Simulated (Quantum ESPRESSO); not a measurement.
# Cu₃AsSe₄ seen along its three axes

Cu₃AsSe₄ (space group I4̄2m, No. 121), with a = 5.476 Å and c = 10.845 Å. Cell and atoms were relaxed with LDA in Quantum ESPRESSO.

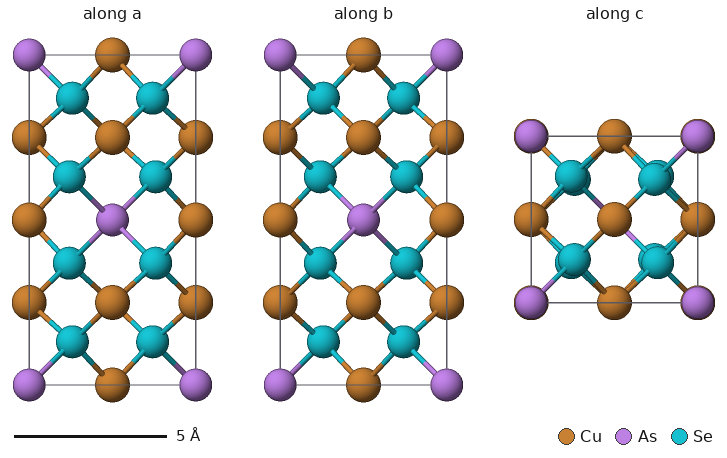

Down c the outline of the cell is a square, 5.48 Å on a side. The other two views show the cell's height c = 10.85 Å.

Atoms that lie behind one another merge in such a view: the 31 balls drawn show at 23 places down a, 23 places down b and 17 places down c.

The run says nothing on whether this crystal structure is the stable one.

Cost of the run (Quantum ESPRESSO's pw.x, cell relaxation, LDA, Cu3AsSe4, 8 atoms, k-mesh 6×6×6, cutoff 612.3 eV): 19 min of wall time on 4 MPI ranks of Arm Neoverse V1, shared host.

[This study's Quantum ESPRESSO runs used version 7.5.]
